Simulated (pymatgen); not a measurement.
# What a change of the lattice constants does to the lines of BaNi₂P₂

BaNi₂P₂ (space group I4/mmm, No. 139), a = 3.909 Å and c = 12.082 Å (computed by DFT). Kinematic patterns for Cu Kα radiation (1.5418 Å), computed for this cell and for copies with all axes scaled by −1.0 % and +1.0 %.

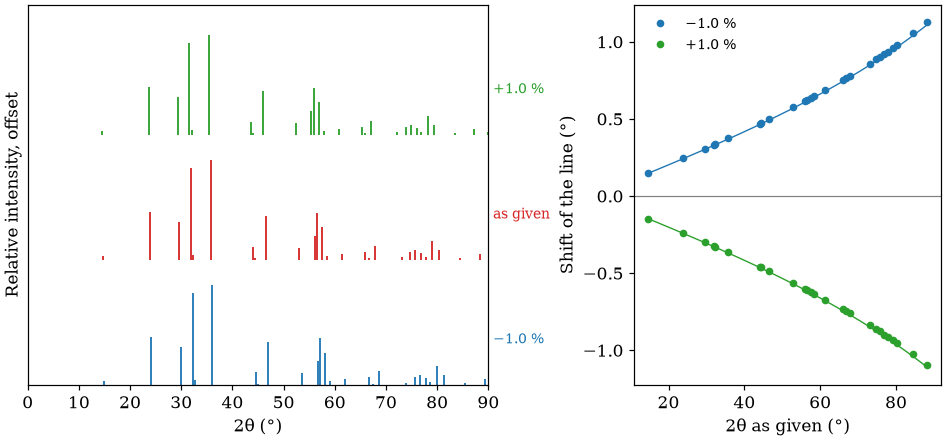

When every axis shrinks by 1.0 %, (002) at 14.66° moves by 0.15° and (1 1 10) at 88.27° by 1.13°. Differentiating Bragg's law gives Δ(2θ) = −2 tan θ · Δd/d (the curves on the right), so the same strain shifts lines at high angles most. That's why lattice constants are best taken from them. Whether BaNi₂P₂ takes this structure at room conditions isn't tested here.

Measured cost of the runs behind these results (pymatgen, X-ray powder pattern, BaNi2P2): 3 runs, 1.2 s each, on 1 thread of Arm Neoverse V2, shared host.
